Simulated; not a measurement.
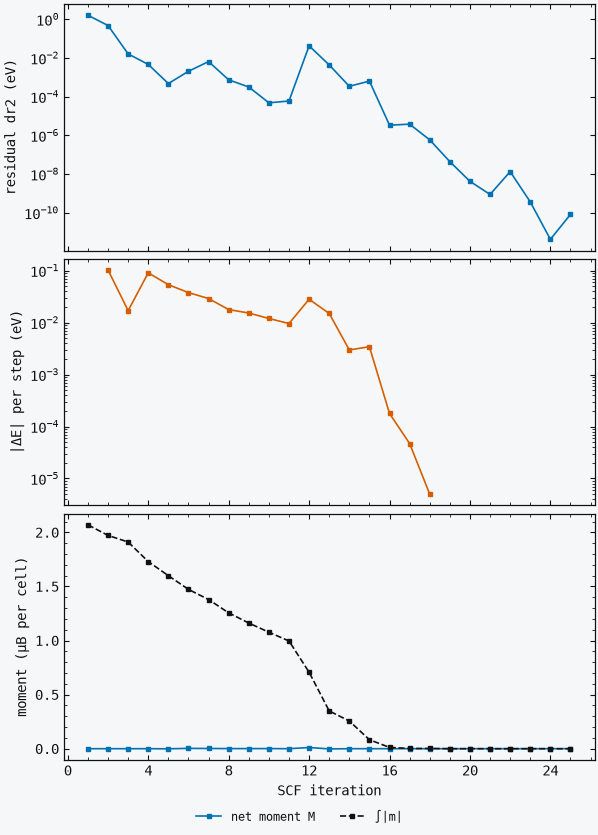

The plot shows the SCF iterations of a calculation: density residual dr2, step-to-step change of the Harris–Foulkes energy, magnetic moments. Energy differences below 3 × 10⁻⁶ eV aren't drawn. dr2 is the charge part; the magnetisation has a residual of its own.

V (Im-3m, 2 atoms in the cell); DFT, PBE, PAW, plane waves, scalar-relativistic; cutoff 420 eV, 7×13×13 k-mesh, Fermi–Dirac smearing of 0.1 eV, collinear spins.

Was self-consistency reached?

Answer. It converged, after 25 iterations. The residual falls unevenly and jumps up by a factor of two or more 5 times on the way down, most sharply at step 12 (by about 3 orders of magnitude). The program keeps the magnetisation out of the quasi-Newton mixer until iteration 10 and then restarts the mixer with it. The program put off closing at iteration 19, as the moment had not settled.

What is the residual at the start and at the end?

Answer. It starts near 2 and ends near 8 × 10⁻¹¹ eV.

How do the moments develop?

Answer. The net moment stays near 0.00 μB per cell. ∫|m| ends at 0.0 μB, so the magnetism dies out.

The run behind this (2 atoms in its input) took 78 s on 2 threads (processor not recorded). The program was a development build.
